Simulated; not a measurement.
Two G0W0 runs on Ta2O5 (Pmmm).

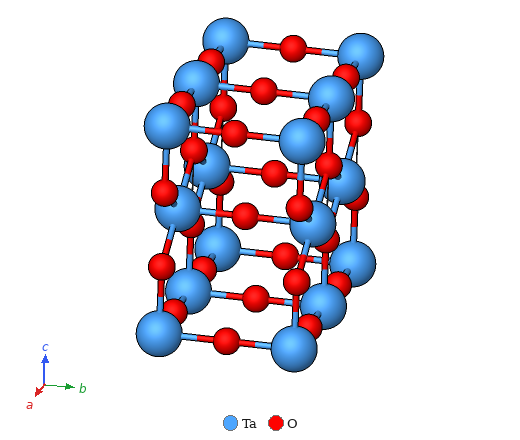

The structure (tantalum blue, oxygen red). 2×1×1 cells are drawn. Some periodic images of atoms are drawn too.

```cif
data_structure
_symmetry_space_group_name_H-M 'P 1'
_symmetry_Int_Tables_number 1
_cell_length_a 3.6770
_cell_length_b 3.8970
_cell_length_c 6.2170
_cell_angle_alpha 90.000
_cell_angle_beta 90.000
_cell_angle_gamma 90.000
_cell_volume 89.09
loop_
_atom_site_label
_atom_site_type_symbol
_atom_site_fract_x
_atom_site_fract_y
_atom_site_fract_z
_atom_site_occupancy
Ta1 Ta 0.50000 0.00000 0.50000 1
Ta2 Ta 0.00000 0.00000 0.00000 1
O3 O 0.00000 0.00000 0.32200 1
O4 O 0.00000 0.00000 0.67800 1
O5 O 0.50000 0.50000 0.50000 1
O6 O 0.50000 0.00000 0.00000 1
O7 O 0.00000 0.50000 0.00000 1
```

Geometry: measured cell, ions relaxed with PBE. The runs that relaxed it are not among those shown. Spin-orbit coupling is left out unless a run names it.

The first (start PBE, 6×6×4 mesh, 529 empty bands, screening to 190 eV, hard PAW files; 1 × NVIDIA H100 80GB HBM3 (shared by 3 runs) with 4 threads of AMD EPYC 7R13 (Zen 3), shared host) gave, on its mesh: starting gap 0.33 eV, G0W0 gap 1.28 eV, RPA ε∞ (mean) 6.71, 4.6 min.

Question: The second changes empty bands from 529 to 897 and screening cutoff (eV) from 190.0 to 270.0. What does it give?

It gave: starting gap 0.33 eV, G0W0 gap 1.36 eV, RPA ε∞ (mean) 6.70, 10 min. The G0W0 gap moves by +0.08 eV, +0.00 eV from the start and +0.08 eV from the correction. Σc changes by −0.17 eV at the valence top and −0.09 eV at the conduction bottom, and Σx − Vxc between them by +0.00 eV.

Limits: not at the basis limit; no spin-orbit coupling; coarse k mesh.

[Paths, hosts, dates, memory and timing lines, banners, echoed tables and standing remarks are left out of the program output.]

[Logs are printed without paths, hosts, clocks, repeated set-up lines and the standing remarks that a program may print on its own settings, such as how far it seeks lower states.]

[Runs of the session that timed out or met a known fault of the program may be left out.]

[Cells called generated may have been cut or substituted from an entry of the Crystallography Open Database or the Materials Project.]

[Hosts, paths, dates, database ids (printed as entryN), source tags and the programs' standing remarks are cut or masked in the printed files.]
